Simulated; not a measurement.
# FeO (singlet): wave-function methods side by side, def2-SVP

Aim: climb from Hartree-Fock through coupled cluster and multireference methods for FeO (singlet) at one geometry and basis, and see what each rung misses.

Program: an electronic-structure code, Gaussian basis. Level of theory: def2-SVP, core rule «outside noble gas», up to 10 orbitals frozen. These are calculated values, not measurements.

To be run: UHF; CCSD(T) on RHF; CCSD(T) on UHF; CISD; CCSDT(Q) on RHF; CCSDT(Q) on UHF; CCSDTQ on RHF; CASSCF and MRCISD+Q, 14 electrons in 10 orbitals; CASSCF and NEVPT2, 14 electrons in 10 orbitals.

4 further runs of the same task are left out: 2 for a known fault of the program, 1 that didn't finish, 1 set aside as unsound or not needed.

### Step 1. The geometry

The geometry is a PBE0/def2-TZVP stationary point (not a proven minimum).

2 atoms, charge 0, spin multiplicity 1.

Atoms are counted from 1 here; the program's logs count them from 0.

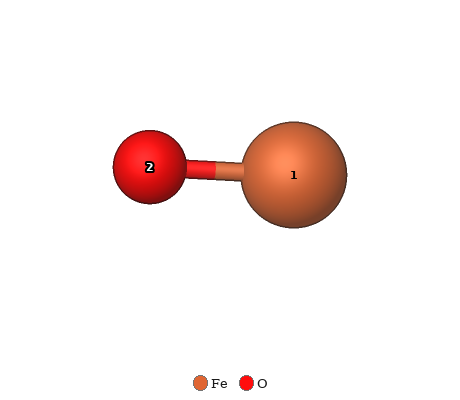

The geometry (iron orange, oxygen red); atoms are numbered from 1 in the order of the file.

In the tables R marks a restricted determinant and U an unrestricted one; 'valence' is the active space of 14 electrons in 10 orbitals; energies count from the table's Hartree-Fock row.

### Step 2. UHF

Contents of in.yaml:

```yaml
crystal:
  periodic: [false, false, false]
  atoms:
    - {symbol: Fe, position_ang: [0.000000, 0.000000, 0.000000]}
    - {symbol: O, position_ang: [0.000000, 0.000000, 1.546800]}
basis:
  gaussian: {orbitals: def2-SVP}
magnetization: {spin_polarized: true, initial_magnetization: 0}
hamiltonian: {xc: hf}
output: {orbitals: {seedname: orbitals}}
```

The run is started by

```sh
> dft run in.yaml --threads 1 --pin off --events-out ev --progress --plain --max-ram 2816MiB --backend cpu
```

Standard output (excerpt; [...] marks lines left out):

```text
Functional definition: HF
  name "HF"
  cite "Fock, Z. Phys. 61, 126 (1930) doi:10.1007/BF01340294"
  parent pbe
[...]
461 factors; integrals over basis functions are off by at most 1.1e-3 eV
[...]
mean field -36378.27389699 eV, -1336.8769076345 hartree, gradient 3.8e-6 eV, S^2 2.772499; 24 other end points of the search recorded, 0 dependent functions left out
reference -36378.27389699 eV, -1336.8769076345 hartree; 17, 17 occupied and 28, 28 virtual orbitals, 461 factors
Total energy: -36378.27389699 eV, -1336.8769076345 hartree
```

Wall time 14 s (1 thread of AMD EPYC 7R13, shared host).

From the report: ⟨S²⟩ of the determinant 2.772 (pure singlet: 0.00). The determinant is far from a pure spin state, so its energy mixes those of several spin states (harmless only where they are near-degenerate, as at dissociation).

The unrestricted solution breaks the spin symmetry, so the restricted determinant is unstable here.

### Step 3. CCSD(T) on RHF

Contents of in.yaml:

```yaml
crystal:
  periodic: [false, false, false]
  atoms:
    - {symbol: Fe, position_ang: [0.000000, 0.000000, 0.000000]}
    - {symbol: O, position_ang: [0.000000, 0.000000, 1.546800]}
basis:
  gaussian: {orbitals: def2-SVP}
magnetization: {spin_polarized: false}
correlation: {method: ccsd_t, electrons: outside_noble_gas}
```

The command is unchanged.

Standard output (excerpt; [...] marks lines left out):

```text
Functional definition: HF
  name "HF"
  cite "Fock, Z. Phys. 61, 126 (1930) doi:10.1007/BF01340294"
  parent pbe
[...]
461 factors; integrals over basis functions are off by at most 1.1e-3 eV
[...]
mean field -36374.94762774 eV, -1336.7546694944 hartree, gradient 7.4e-6 eV, S^2 0.000000; 17 other end points of the search recorded, 0 dependent functions left out; unrestricted orbitals would lower it
[...]
determinant -36374.94762774 eV, -1336.7546694944 hartree, with singles and doubles -36386.70379398 eV, -1337.1867006352 hartree
determinant -36374.74600332 eV, -1336.7472599335 hartree, with singles and doubles -36386.17841115 eV, -1337.1673931721 hartree
determinant -36374.49352290 eV, -1336.7379814493 hartree, with singles and doubles -36386.57411687 eV, -1337.1819350893 hartree
determinant -36374.22356363 eV, -1336.7280606291 hartree, with singles and doubles -36384.76476035 eV, -1337.1154424635 hartree
[...]
determinant -36374.74600332 eV, -1336.7472599335 hartree, with singles and doubles -36386.37238529 eV, -1337.1745215904 hartree
determinant -36374.49352290 eV, -1336.7379814493 hartree, with singles and doubles -36386.70960074 eV, -1337.1869140296 hartree
[...]
unrestricted determinant -36378.27389646 eV, -1336.8769076152 hartree, S^2 2.7725
10 core orbitals not correlated: weight in the atoms' cores, before any rotation towards them, 0.998 or more for the frozen orbitals, at most 0.001 for the correlated occupied ones
reference -36374.94762774 eV, -1336.7546694944 hartree; 7, 7 occupied and 28, 28 virtual orbitals, 461 factors
second order -11.39589006 eV of doubles, -0.00000000 eV of singles
cycle   1  -11.86123580 eV  change   -5.1e-6 eV  update   5.4e-6
[...]
cycle   5  -11.86124036 eV  change   -1.4e-7 eV  update   1.5e-6
perturbative correction -1.26645464 eV, -0.0465413496 hartree
WARN: the results are in doubt because among natural orbitals full CI differs from the method by -0.196 eV
Total energy: -36388.07532274 eV, -1337.2371033874 hartree
In doubt: among natural orbitals full CI differs from the method by -0.196 eV
```

Run time: 24 s. Hardware: 1 thread of AMD EPYC 7R13, shared host.

From the report: correlation -13.1277 eV; T1 0.135; largest double amplitude 0.13. Mind the lines of doubt at the end of the log.

### Step 4. CCSD(T) on UHF

in.yaml, as its differences from that of step 3:

```diff
@@ -7,3 +7,3 @@
   gaussian: {orbitals: def2-SVP}
-magnetization: {spin_polarized: false}
+magnetization: {spin_polarized: true, initial_magnetization: 0}
 correlation: {method: ccsd_t, electrons: outside_noble_gas}
```

The command is unchanged.

Standard output (excerpt; [...] marks lines left out):

```text
Functional definition: HF
  name "HF"
  cite "Fock, Z. Phys. 61, 126 (1930) doi:10.1007/BF01340294"
  parent pbe
[...]
461 factors; integrals over basis functions are off by at most 1.1e-3 eV
[...]
mean field -36378.27389699 eV, -1336.8769076345 hartree, gradient 3.4e-10 eV, S^2 2.772499; 126 other end points of the search recorded, 0 dependent functions left out
determinant -36378.27389699 eV, -1336.8769076345 hartree, with singles and doubles -36387.66261340 eV, -1337.2219365989 hartree
determinant -36378.27389189 eV, -1336.8769074472 hartree, with singles and doubles -36387.66102545 eV, -1337.2218782429 hartree
determinant -36378.26760233 eV, -1336.8766763102 hartree, with singles and doubles -36387.67550068 eV, -1337.2224101978 hartree
determinant -36378.20661959 eV, -1336.8744352359 hartree, with singles and doubles -36387.63618697 eV, -1337.2209654454 hartree
[...]
determinant -36375.34690365 eV, -1336.7693426136 hartree, with singles and doubles -36385.65576647 eV, -1337.1481863345 hartree
determinant -36375.07771354 eV, -1336.7594500595 hartree, with no singles and doubles
determinant -36374.49352290 eV, -1336.7379814493 hartree, with singles and doubles -36386.70961265 eV, -1337.1869144672 hartree
10 core orbitals not correlated: weight in the atoms' cores, before any rotation towards them, 0.998 or more for the frozen orbitals, at most 0.002 for the correlated occupied ones
reference -36377.96343467 eV, -1336.8654983550 hartree; 7, 7 occupied and 28, 28 virtual orbitals, 461 factors
second order -7.95991527 eV of doubles, -0.00000000 eV of singles
cycle   1  -10.51332198 eV  change    4.4e-7 eV  update   4.3e-6
cycle   2  -10.51331454 eV  change    7.4e-6 eV  update   3.6e-6
perturbative correction -1.00814862 eV, -0.0370487785 hartree
WARN: the results are in doubt because among natural orbitals the method converges to other amplitudes
Total energy: -36389.48489784 eV, -1337.2889043168 hartree
In doubt: among natural orbitals the method converges to other amplitudes
```

Run time: 6.4 min. Hardware: 1 thread of AMD EPYC 7R13, shared host.

From the report: ⟨S²⟩ of the determinant 2.712 (pure singlet: 0.00); correlation -11.5215 eV; T1 0.113; largest double amplitude 0.20. The determinant is far from a pure spin state, so its energy mixes those of several spin states (harmless only where they are near-degenerate, as at dissociation). The program marks this result as in doubt; its last lines say why.

### Step 5. CISD

Contents of in.yaml:

```yaml
crystal:
  periodic: [false, false, false]
  atoms:
    - {symbol: Fe, position_ang: [0.000000, 0.000000, 0.000000]}
    - {symbol: O, position_ang: [0.000000, 0.000000, 1.546800]}
basis:
  gaussian: {orbitals: def2-SVP}
correlation: {active_space: {ras: {orbitals: [7, 0, 28], electrons: 14, max_holes: 2, max_particles: 2}, fixed_orbitals: true}}
```

The command is unchanged.

Standard output (excerpt; [...] marks lines left out):

```text
Functional definition: HF
  name "HF"
  cite "Fock, Z. Phys. 61, 126 (1930) doi:10.1007/BF01340294"
  parent pbe
[...]
461 factors; integrals over basis functions are off by at most 1.1e-3 eV
[...]
mean field -36374.94762774 eV, -1336.7546694944 hartree, gradient 7.4e-6 eV, S^2 0.000000; 17 other end points of the search recorded, 0 dependent functions left out
reference -36374.94762774 eV, -1336.7546694944 hartree; 17, 17 occupied and 28, 28 virtual orbitals, 461 factors
state -36385.15405877 eV, -1337.1297489165 hartree
Total energy: -36385.15405877 eV, -1337.1297489165 hartree
```

Run time: 3.1 s. Hardware: 1 thread of AMD EPYC 7R13, shared host.

From the report: 27,673 determinants.

### Step 6. CCSDT(Q) on RHF

Contents of in.yaml:

```yaml
crystal:
  periodic: [false, false, false]
  atoms:
    - {symbol: Fe, position_ang: [0.000000, 0.000000, 0.000000]}
    - {symbol: O, position_ang: [0.000000, 0.000000, 1.546800]}
basis:
  gaussian: {orbitals: def2-SVP}
magnetization: {spin_polarized: false}
correlation: {method: ccsdt_q, electrons: outside_noble_gas}
```

Same command.

Standard output (excerpt; [...] marks lines left out):

```text
Functional definition: HF
  name "HF"
  cite "Fock, Z. Phys. 61, 126 (1930) doi:10.1007/BF01340294"
  parent pbe
[...]
788 factors; integrals over basis functions are off by at most 2.4e-7 eV
[...]
mean field -36374.94781440 eV, -1336.7546763542 hartree, gradient 9.3e-6 eV, S^2 0.000000; 18 other end points of the search recorded, 0 dependent functions left out; unrestricted orbitals would lower it
[...]
determinant -36374.94781440 eV, -1336.7546763542 hartree, with singles and doubles -36386.70402132 eV, -1337.1867089897 hartree
determinant -36374.74620383 eV, -1336.7472673021 hartree, with singles and doubles -36386.17865650 eV, -1337.1674021885 hartree
determinant -36374.49373852 eV, -1336.7379893731 hartree, with singles and doubles -36386.57436224 eV, -1337.1819441063 hartree
[...]
determinant -36374.94781440 eV, -1336.7546763542 hartree, with singles and doubles -36386.80908922 eV, -1337.1905701639 hartree
determinant -36374.74620383 eV, -1336.7472673021 hartree, with singles and doubles -36386.37262486 eV, -1337.1745303943 hartree
determinant -36374.49373852 eV, -1336.7379893731 hartree, with singles and doubles -36386.70984618 eV, -1337.1869230494 hartree
[...]
unrestricted determinant -36378.27409188 eV, -1336.8769147969 hartree, S^2 2.7725
10 core orbitals not correlated: weight in the atoms' cores, before any rotation towards them, 0.998 or more for the frozen orbitals, at most 0.001 for the correlated occupied ones
reference -36374.94781440 eV, -1336.7546763542 hartree; 7, 7 occupied and 28, 28 virtual orbitals, 788 factors
second order -11.39594763 eV of doubles, -0.00000000 eV of singles
cycle   1  -9.58682175 eV  change     1.8e0 eV  update   3.6e-1
[...]
cycle  59  -13.18463103 eV  change    2.1e-7 eV  update   9.6e-7
perturbative correction -0.68953247 eV, -0.0253398507 hartree
Total energy: -36388.82197790 eV, -1337.2645424584 hartree
```

It took 50 s on 1 thread of AMD EPYC 7R13, shared host; peak memory 0.25 GiB.

From the report: correlation -13.8742 eV; T1 0.149; largest double amplitude 0.20.

(Continued in part 2 of 2.)
